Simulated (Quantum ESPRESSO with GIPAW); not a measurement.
# 31P and 17O NMR of YPO4 (Xenotime-(Y)), calculated

Aim: the magnetic shielding of every site in YPO4 (Xenotime-(Y)).

Program: Quantum ESPRESSO with GIPAW 8.0dev (patched build). Level of theory: DFT, PBEsol, plane-wave PAW (pslibrary 1.0.0 recipes), scalar-relativistic, GIPAW; a patched development version of the program. Results are calculated unless marked as measured.

## Step 1: Starting point

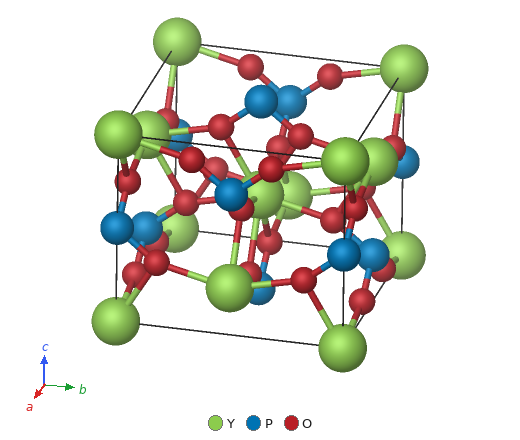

Start, viewed slightly off an axis; yttrium green, phosphorus blue, oxygen red. This picture shows the conventional cell, with its axes. Some periodic images of atoms are drawn too.

The cell is an entry of the Crystallography Open Database; it need not be the form that is stable at ambient conditions.

This structure had its atoms relaxed beforehand (DFT, PBEsol, plane-wave PAW (pslibrary 1.0.0 recipes), Quantum ESPRESSO with GIPAW), starting from the database entry, since shieldings follow bond lengths closely.

## Step 2: The SCF step

First the ground state. The response equations take the occupied wavefunctions as exact, so conv_thr is set much tighter than for an energy. No empty states are asked for: the response is solved without them. The mesh has a spacing of 0.47 Å⁻¹ at most. The PAW files were made with ld1.x from the pslibrary 1.0.0 recipes, with GIPAW reconstruction switched on.

Contents of scf.in:

```
&control
  calculation = 'scf'
  prefix = 'x'
  outdir = './tmp/'
  pseudo_dir = './'
/
&system
  ibrav = 0
  nat = 12
  ntyp = 3
  ecutwfc = 55
  ecutrho = 330
  nbnd = 40
/
&electrons
  conv_thr = 1.0d-10
  mixing_beta = 0.7
  electron_maxstep = 100
/
ATOMIC_SPECIES
  Y 88.906 Y.pbesol-spn-kjpaw_psl.1.0.0-gipaw.UPF
  P 30.974 P.pbesol-n-kjpaw_psl.1.0.0-gipaw.UPF
  O 15.999 O.pbesol-n-kjpaw_psl.1.0.0-gipaw.UPF
CELL_PARAMETERS angstrom
  -3.44735000 3.44735000 3.01380000
  3.44735000 -3.44735000 3.01380000
  3.44735000 3.44735000 -3.01380000
ATOMIC_POSITIONS crystal
  Y -0.00000000 -0.00000000 -0.00000000
  Y 0.75000000 0.25000000 0.50000000
  P 0.25000000 0.75000000 0.50000000
  P 0.50000000 0.50000000 -0.00000000
  O 0.66124298 0.48563664 0.82439365
  O 0.23563664 0.91124298 0.32439365
  O 0.66124298 0.83684933 0.17560635
  O 0.58684933 0.91124298 0.67560635
  O 0.08875702 0.41315067 0.32439365
  O 0.51436336 0.33875702 0.17560635
  O 0.08875702 0.76436336 0.67560635
  O 0.16315067 0.33875702 0.82439365
K_POINTS automatic
  3 3 3 0 0 0
```

Launch:

```bash
mpirun -np 4 pw.x -nk 4 -in scf.in > scf.out
```

The program printed:

```text
using ibrav=0 with symmetry is DISCOURAGED, use correct ibrav instead

     bravais-lattice index     =            0
     lattice parameter (alat)  =      10.8312  a.u.
     unit-cell volume          =     966.8114 (a.u.)^3
     number of atoms/cell      =           12
     number of atomic types    =            3
     number of electrons       =        80.00
     number of Kohn-Sham states=           40
     kinetic-energy cutoff     =      55.0000  Ry
     charge density cutoff     =     330.0000  Ry
     scf convergence threshold =      1.0E-10
     mixing beta               =       0.7000
     number of iterations used =            8  plain     mixing
     Exchange-correlation= SLA-PW-PSX-PSC
                           (   1   4  10   8   0   0   0)
[...]
Y                11.00    88.90600     Y ( 1.00)
     P                 5.00    30.97400     P ( 1.00)
     O                 6.00    15.99900     O ( 1.00)

     16 Sym. Ops., with inversion, found ( 8 have fractional translation)
[...]
number of k points=     6
[...]
Dense  grid:    97913 G-vectors     FFT dimensions: (  64,  64,  64)

     Smooth grid:    53251 G-vectors     FFT dimensions: (  60,  60,  54)

     Check: negative core charge=   -0.000004

     Initial potential from superposition of free atoms

     starting charge      79.9921, renormalised to      80.0000
     Starting wfcs are   66 randomized atomic wfcs

     Self-consistent Calculation

     iteration #  1     ecut=    55.00 Ry     beta= 0.70
     Davidson diagonalization with overlap
     ethr =  1.00E-02,  avg # of iterations =  2.0

     total energy              =    -994.27321384 Ry
     estimated scf accuracy    <       3.64557404 Ry

     iteration #  2     ecut=    55.00 Ry     beta= 0.70
     Davidson diagonalization with overlap
     ethr =  4.56E-03,  avg # of iterations =  6.5

     total energy              =    -996.38188928 Ry
     estimated scf accuracy    <       2.66212516 Ry

     iteration #  3     ecut=    55.00 Ry     beta= 0.70
     Davidson diagonalization with overlap
     ethr =  3.33E-03,  avg # of iterations =  2.0

     total energy              =    -996.20684081 Ry
     estimated scf accuracy    <       0.62976865 Ry

[...]
total energy              =    -996.76976146 Ry
[...]
iteration # 28     ecut=    55.00 Ry     beta= 0.70
     Davidson diagonalization with overlap
     ethr =  4.22E-13,  avg # of iterations = 10.7

     total energy              =    -996.76976146 Ry
     estimated scf accuracy    <          1.2E-09 Ry

     iteration # 29     ecut=    55.00 Ry     beta= 0.70
     Davidson diagonalization with overlap
     ethr =  4.22E-13,  avg # of iterations =  8.0

     End of self-consistent calculation
     [one-electron energies left out]

!    total energy              =    -996.76976146 Ry
     total all-electron energy =    -16101.428217 Ry
     estimated scf accuracy    <          9.7E-11 Ry

     The total energy is the sum of the following terms:
     one-electron contribution =    -110.56870229 Ry
     hartree contribution      =     104.53159170 Ry
     xc contribution           =    -104.50081335 Ry
     ewald contribution        =    -337.03400798 Ry
     one-center paw contrib.   =    -549.19782954 Ry

     convergence has been achieved in  29 iterations
[...]
JOB DONE.
```

The job ended after 93 s (4 MPI ranks of Arm Neoverse V1, shared host; peak memory 0.87 GiB; 6.2 min of CPU time).

It converged in 29 cycles to an estimated accuracy of 1e-10 Ry, on 6 irreducible k-points.

## Step 3: Magnetic response

The job finds the current that a weak uniform field induces (applied as a long wave, q_gipaw) and the field that this current makes at each nucleus. On atoms with p or d valence electrons much of the paramagnetic part arises close to the nucleus, where the PAW partial waves rebuild the true states. pawproj makes the reconstruction use the PAW data sets' own projectors.

Contents of nmr.in:

```
&inputgipaw
  job = 'nmr'
  prefix = 'x'
  tmp_dir = './tmp/'
  restart_mode = 'from_scratch'
  verbosity = 'low'
  q_gipaw = 0.01
  spline_ps = .true.
  conv_threshold = 1.0d-11
  use_nmr_macroscopic_shape = .false.
  pawproj(1) = .true.
  pawproj(2) = .true.
  pawproj(3) = .true.
/
```

Launch:

```bash
mpirun -np 4 gipaw.x -in nmr.in > nmr.out
```

The program printed:

```text
[banner, memory and clock lines left out]
[a note of our patched build left out]

     Parallelizing q-star over 1 images

     IMPORTANT: XC functional enforced from input :
     Exchange-correlation= PBESOL
                           (   1   4  10   8   0   0   0)
     Any further DFT definition will be discarded
     Please, verify this is what you really want

     Check: negative core charge=   -0.000004
[...]
projs nearly linearly dependent: l=0  n1,n2= 1, 2  s=  0.99281050
[...]
alpha_pv=     79.4076 eV

     spline_ps is .false., expect some extrapolation errors

     q-space interpolation up to    66.00 Rydberg

     GIPAW job: nmr
     NMR macroscopic correction: no
[...]
Computing the magnetic susceptibility     isolve=0    ethr=  0.1000E-10
     Starting from scratch
     k-point #    1 of     6      pool #  1    cpu time:       1.7
[...]
End of magnetic susceptibility calculation

     f-sum rule (1st term):
           -80.0701         -0.0000         -0.0000
            -0.0000        -80.0701         -0.0000
            -0.0000         -0.0000        -80.0938

     f-sum rule (2nd term):
            -1.5379         -0.0000          0.0000
            -0.0000         -1.5379          0.0000
             0.0000          0.0000         -1.5132

     f-sum rule (should be   -81.5972):
           -81.6080         -0.0000         -0.0000
            -0.0000        -81.6080         -0.0000
            -0.0000         -0.0000        -81.6070

[... susceptibilities left out ...]
     Contributions to the NMR chemical shifts: -------------------------------

     Macroscopic shape contribution in ppm:                    0.00
             0.0000          0.0000          0.0000
             0.0000          0.0000          0.0000
             0.0000          0.0000          0.0000

     Core contribution in ppm:

     Atom  1  Y   pos: (  0.000000  0.000000  0.000000)  core sigma:        3553.05
     Atom  2  Y   pos: (  0.000000  0.601462  0.262910)  core sigma:        3553.05
     Atom  3  P   pos: (  0.601462  0.000000  0.262910)  core sigma:         907.87
     Atom  4  P   pos: (  0.000000  0.000000  0.525820)  core sigma:         907.87
     Atom  5  O   pos: (  0.390221  0.601462  0.169570)  core sigma:         270.50
     Atom  6  O   pos: (  0.601462 -0.211241  0.432480)  core sigma:         270.50
     Atom  7  O   pos: (  0.211241  0.000000  0.695390)  core sigma:         270.50
     Atom  8  O   pos: (  0.601462  0.211241  0.432480)  core sigma:         270.50
     Atom  9  O   pos: (  0.390221  0.000000  0.093340)  core sigma:         270.50
     Atom 10  O   pos: (  0.000000  0.211241  0.356251)  core sigma:         270.50
     Atom 11  O   pos: (  0.812703  0.000000  0.093340)  core sigma:         270.50
     Atom 12  O   pos: (  0.601462  0.390221 -0.169570)  core sigma:         270.50

     Bare contribution in ppm:

     Atom  1  Y   pos: (  0.000000  0.000000  0.000000)  bare sigma:          75.52
[...]
Atom  2  Y   pos: (  0.000000  0.601462  0.262910)  bare sigma:          75.52
[...]
Atom  3  P   pos: (  0.601462  0.000000  0.262910)  bare sigma:         -42.78
[...]
Atom  4  P   pos: (  0.000000  0.000000  0.525820)  bare sigma:         -42.78
[...]
Atom  5  O   pos: (  0.390221  0.601462  0.169570)  bare sigma:          22.22
[...]
Atom  6  O   pos: (  0.601462 -0.211241  0.432480)  bare sigma:          22.22
[...]
Atom  7  O   pos: (  0.211241  0.000000  0.695390)  bare sigma:          22.22
[...]
Atom  8  O   pos: (  0.601462  0.211241  0.432480)  bare sigma:          22.22
[...]
Atom  9  O   pos: (  0.390221  0.000000  0.093340)  bare sigma:          22.22
[...]
Atom 10  O   pos: (  0.000000  0.211241  0.356251)  bare sigma:          22.22
[...]
Atom 11  O   pos: (  0.812703  0.000000  0.093340)  bare sigma:          22.22
[...]
Atom 12  O   pos: (  0.601462  0.390221 -0.169570)  bare sigma:          22.22
[...]
Diamagnetic contribution in ppm:

     Atom  1  Y   pos: (  0.000000  0.000000  0.000000)  dia sigma:         -28.27
[...]
Atom  2  Y   pos: (  0.000000  0.601462  0.262910)  dia sigma:         -28.27
[...]
Atom  3  P   pos: (  0.601462  0.000000  0.262910)  dia sigma:          -2.02
[...]
Atom  4  P   pos: (  0.000000  0.000000  0.525820)  dia sigma:          -2.02
[...]
Atom  5  O   pos: (  0.390221  0.601462  0.169570)  dia sigma:          17.91
[...]
Atom  6  O   pos: (  0.601462 -0.211241  0.432480)  dia sigma:          17.91
[...]
Atom  7  O   pos: (  0.211241  0.000000  0.695390)  dia sigma:          17.91
[...]
Atom  8  O   pos: (  0.601462  0.211241  0.432480)  dia sigma:          17.91
[...]
Atom  9  O   pos: (  0.390221  0.000000  0.093340)  dia sigma:          17.91
[...]
Atom 11  O   pos: (  0.812703  0.000000  0.093340)  dia sigma:          17.91
[...]
Atom 12  O   pos: (  0.601462  0.390221 -0.169570)  dia sigma:          17.91
[...]
Paramagnetic contribution in ppm:

     Atom  1  Y   pos: (  0.000000  0.000000  0.000000)  para sigma:       -1951.90
[...]
Atom  2  Y   pos: (  0.000000  0.601462  0.262910)  para sigma:       -1951.90
[...]
Atom  3  P   pos: (  0.601462  0.000000  0.262910)  para sigma:        -599.08
[...]
Atom  4  P   pos: (  0.000000  0.000000  0.525820)  para sigma:        -599.08
[...]
Atom  5  O   pos: (  0.390221  0.601462  0.169570)  para sigma:         -14.24
[...]
Atom  6  O   pos: (  0.601462 -0.211241  0.432480)  para sigma:         -14.24
[...]
Atom  7  O   pos: (  0.211241  0.000000  0.695390)  para sigma:         -14.24
[...]
Atom  8  O   pos: (  0.601462  0.211241  0.432480)  para sigma:         -14.24
[...]
Atom  9  O   pos: (  0.390221  0.000000  0.093340)  para sigma:         -14.24
[...]
Atom 10  O   pos: (  0.000000  0.211241  0.356251)  para sigma:         -14.24
[...]
Atom 11  O   pos: (  0.812703  0.000000  0.093340)  para sigma:         -14.24
[...]
Atom 12  O   pos: (  0.601462  0.390221 -0.169570)  para sigma:         -14.24
[...]
Paramagnetic US occ-occ contribution in ppm:

     Atom  1  Y   pos: (  0.000000  0.000000  0.000000)  para_oo sigma:          -5.45
[...]
Atom  2  Y   pos: (  0.000000  0.601462  0.262910)  para_oo sigma:          -5.45
[...]
Atom  3  P   pos: (  0.601462  0.000000  0.262910)  para_oo sigma:          -4.33
[...]
Atom  4  P   pos: (  0.000000  0.000000  0.525820)  para_oo sigma:          -4.33
[...]
Atom  5  O   pos: (  0.390221  0.601462  0.169570)  para_oo sigma:          -2.70
[...]
Atom  6  O   pos: (  0.601462 -0.211241  0.432480)  para_oo sigma:          -2.70
[...]
Atom  7  O   pos: (  0.211241  0.000000  0.695390)  para_oo sigma:          -2.70
[...]
Atom  8  O   pos: (  0.601462  0.211241  0.432480)  para_oo sigma:          -2.70
[...]
Atom  9  O   pos: (  0.390221  0.000000  0.093340)  para_oo sigma:          -2.70
[...]
Atom 10  O   pos: (  0.000000  0.211241  0.356251)  para_oo sigma:          -2.70
[...]
Atom 11  O   pos: (  0.812703  0.000000  0.093340)  para_oo sigma:          -2.70
[...]
Atom 12  O   pos: (  0.601462  0.390221 -0.169570)  para_oo sigma:          -2.70
[...]
Paramagnetic US L_R Q_R contribution in ppm:

     Atom  1  Y   pos: (  0.000000  0.000000  0.000000)  para_lq sigma:         940.23
[...]
Atom  2  Y   pos: (  0.000000  0.601462  0.262910)  para_lq sigma:         940.23
[...]
Atom  3  P   pos: (  0.601462  0.000000  0.262910)  para_lq sigma:          22.89
[...]
Atom  4  P   pos: (  0.000000  0.000000  0.525820)  para_lq sigma:          22.89
[...]
Atom  5  O   pos: (  0.390221  0.601462  0.169570)  para_lq sigma:        -206.32
[...]
Atom  6  O   pos: (  0.601462 -0.211241  0.432480)  para_lq sigma:        -206.32
[...]
Atom  7  O   pos: (  0.211241  0.000000  0.695390)  para_lq sigma:        -206.32
[...]
Atom  8  O   pos: (  0.601462  0.211241  0.432480)  para_lq sigma:        -206.32
[...]
Atom  9  O   pos: (  0.390221  0.000000  0.093340)  para_lq sigma:        -206.32
[...]
Atom 10  O   pos: (  0.000000  0.211241  0.356251)  para_lq sigma:        -206.32
[...]
Atom 11  O   pos: (  0.812703  0.000000  0.093340)  para_lq sigma:        -206.32
[...]
Atom 12  O   pos: (  0.601462  0.390221 -0.169570)  para_lq sigma:        -206.32
[...]
Total NMR chemical shifts in ppm: ---------------------------------------
     (adopting the Simpson convention for anisotropy and asymmetry)-----------

     Atom  1  Y   pos: (  0.000000  0.000000  0.000000)  Total sigma:        2583.19
          2599.2115         -0.0000         -0.0000
             0.0000       2599.2115         -0.0000
            -0.0000         -0.0000       2551.1446

     Y       1    anisotropy:    -48.07    eta:    0.0000
[...]
Atom  2  Y   pos: (  0.000000  0.601462  0.262910)  Total sigma:        2583.19
[... its tensor is left out ...]
     Atom  3  P   pos: (  0.601462  0.000000  0.262910)  Total sigma:         282.55
           287.3236          0.0000         -0.0000
             0.0000        287.3236          0.0000
             0.0000          0.0000        273.0079

     P       3    anisotropy:    -14.32    eta:    0.0000
[...]
Atom  4  P   pos: (  0.000000  0.000000  0.525820)  Total sigma:         282.55
[... its tensor is left out ...]
     Atom  5  O   pos: (  0.390221  0.601462  0.169570)  Total sigma:          87.37
           115.2019          0.0000        -33.9542
             0.0000         88.3795         -0.0000
            -5.9709          0.0000         58.5365

     O       5    anisotropy:    -52.74    eta:    0.9427
[...]
Atom  6  O   pos: (  0.601462 -0.211241  0.432480)  Total sigma:          87.37
[... its tensor is left out ...]
     Atom  7  O   pos: (  0.211241  0.000000  0.695390)  Total sigma:          87.37
[... its tensor is left out ...]
     Atom  8  O   pos: (  0.601462  0.211241  0.432480)  Total sigma:          87.37
[... its tensor is left out ...]
     Atom  9  O   pos: (  0.390221  0.000000  0.093340)  Total sigma:          87.37
[... its tensor is left out ...]
     Atom 10  O   pos: (  0.000000  0.211241  0.356251)  Total sigma:          87.37
[... its tensor is left out ...]
     Atom 11  O   pos: (  0.812703  0.000000  0.093340)  Total sigma:          87.37
[... its tensor is left out ...]
     Atom 12  O   pos: (  0.601462  0.390221 -0.169570)  Total sigma:          87.37
[... its tensor is left out ...]
```

Run time: 7.3 min. Hardware: 4 MPI ranks; peak memory 0.54 GiB; 29 min of CPU time.

The f-sum rule is met to 0.011 of 81.6 (0.01 %). Converged shieldings require that this miss be small, but a small miss does not prove them.

From the symmetric part of each tensor, with principal values σ11 ≤ σ22 ≤ σ33: σ_iso is their mean, the span is σ33 − σ11 and the skew 3(σ_iso − σ22)/span. (gipaw.x prints an anisotropy in another convention.)

```tsv
site	atom no.	atoms in cell	σ_iso (ppm)	span (ppm)	skew
Y	1	2	2583.2	48.1	-1.00
P	3	2	282.6	14.3	-1.00
O	5	8	87.4	69.3	-0.04
```

The macroscopic shape term is switched off. For a spherical sample the valence susceptibility of this run would add about 9 ppm to every site, a rough estimate, since the susceptibility converges slowly and lacks part of the PAW terms. Differences within the crystal don't depend on it, but shieldings of different compounds can't be compared to better than a few ppm without it.

An axis of order three or more runs through Y and P, so two principal values coincide and the skew is ±1. In this run the largest span is that of O (site symmetry m), with principal values 52.2, 88.4 and 121.5 ppm.

How the isotropic values are made up (ppm). The core part is that of the free atom's core; bare is the current of the smooth valence states; the last two are what the PAW spheres add to the diamagnetic and the paramagnetic current:

```tsv
site	core	bare	reconstruction, dia	reconstruction, para
Y	3553.1	75.5	-28.3	-1017.1
P	907.9	-42.8	-2.0	-580.5
O	270.5	22.2	17.9	-223.3
```

17O also has a quadrupolar coupling here. It is not given: on PAW files the efg job of this gipaw.x leaves out the augmentation charge of neighbouring atoms and can miss by tens of per cent.

## Step 4: NMR parameters by site

A shielding is counted from the bare nucleus and a shift from a reference compound, with the opposite sign. A fitted line does better than one reference, as its slope takes up part of the functional's error.

To turn shieldings into shifts, lines fitted to measured solids are used. 31P: δ = (270.1 − σ) / 1.143, zero at H3PO4 85%, fitted to 5 measured values, from AlPO4, BPO4, CsH2PO4, Li3PO4 and NH4H2PO4, with a scatter of 0.84 ppm r.m.s., on σ without the shape term. Kinds of site that fitted badly were split off after the misses were seen, so the scatter is that of the points kept.

Covalently bonded atoms count as neighbours within 1.18 times the sum of their radii. Otherwise a cation's neighbours lie within 1.2 times its shortest bond (1.3 for large cations, each anion's radius taken off where they differ), and an anion's are the cations that count it.

```tsv
site	atom no.	atoms in cell	surroundings	bonds (Å)	δ_iso (ppm)
Y	1	2	YO8	2.30 to 2.37	-
P	3	2	PO4, Q0	1.553	-10.9
O	5	8	non-bridging on P; 3 neighbours	1.55 to 2.37	-
```

Simulated spectrum, 31P MAS at 5 kHz, 9.4 T (162.2 MHz), lines broadened by 1.2 ppm; rigid lattice, with dipolar and J couplings left out: a single narrow line at -10.9 ppm.

## Step 5: Other settings and structures

Each row names what was changed: another mesh tests the sampling of the zone; another cutoff tests the basis.

Changes of σ_iso (ppm) against the run above (PBEsol, cutoffs 55 and 330 Ry, mesh 3×3×3, 35 min). Times are CPU times of pw.x and gipaw.x together, on 4 MPI ranks of Arm Neoverse V1, shared host; on a shared host they are rough. A run is marked as doubtful where the f-sum miss passes 0.015 electrons, or that much for each three atoms in larger cells (with Tl, Pb, Hg, Bi or Sn a third of that, or a mesh spacing over 0.26 Å⁻¹), or where the susceptibility is unphysically large.

```tsv
run	CPU time	f-sum miss	Y	P	O
mesh 4×4×4	78 min	0.0043	+0.7	+0.1	+0.4
cutoffs 35 and 330 Ry (marked)	17 min	0.23	-9.7	+0.7	+4.4
```

The largest move is -9.7 ppm, on Y, from cutoffs 35 and 330 Ry.

## Step 6: Outcome

```yaml
31p_shift: -10.9 ppm
17o_shielding_without_shape_term: 87.4 ppm
89y_shielding_without_shape_term: 2583.2 ppm
```

In words: 31P has one site (PO4, Q0), with isotropic shift -10.9 ppm. Going to mesh 4×4×4 changes no isotropic shielding by more than 0.75 ppm, so the main run is converged in that respect. A higher cutoff was not carried through on these files. The scalar-relativistic files are used with non-relativistic response operators, which weighs most on the heavy atoms' own shieldings. This build of gipaw.x prints that it is not audited and that its numbers are no references by themselves. It also reports spline_ps as false although the input sets it; why was not traced.

[Banner, clock, file and message-heading lines were taken out of the pw.x and gipaw.x logs.]

[Logs are printed without paths, hosts, clocks, repeated set-up lines and the standing remarks that a program may print on its own settings, such as how far it seeks lower states.]

[Hosts, paths, dates, database ids (printed as entryN), source tags and the programs' standing remarks are cut or masked in the printed files.]

[Where no reference line passes its bar on scatter, no shift is given, so a measured shift of this compound may stand uncompared.]
